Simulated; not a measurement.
# Refractive index and extinction of Sb₂S₃

Stibnite (Sb₂S₃) in the orthorhombic space group Pnma; a = 11.312 Å, b = 3.831 Å and c = 10.904 Å. The program computed the response with PBEsol, for independent particles, on a mesh of 2 × 6 × 2 k-points with the bands interpolated in between, with Gaussian lines of 0.17 eV full width. The curves follow from the dielectric function for the field along the crystal's 11.31 Å period.

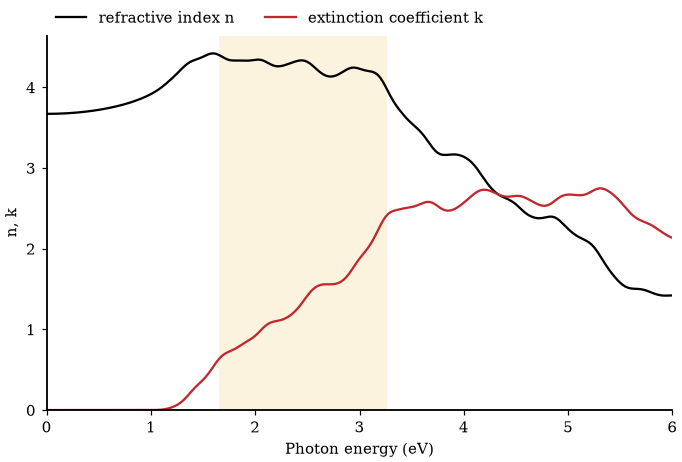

Visible light is shaded.

Local fields are left out. Two errors of the gap work against each other: PBEsol as a rule makes it too small, and leaving out spin–orbit coupling, which is sizeable for Sb, as a rule makes it too large.

Run time: 3.2 min on 8 threads of Arm Neoverse V1, shared host (SCF, optical response and bands, PBEsol, Sb2S3, 20 atoms, k-mesh 2×5×2, cutoff 420 eV, dense mesh 2×6×2).
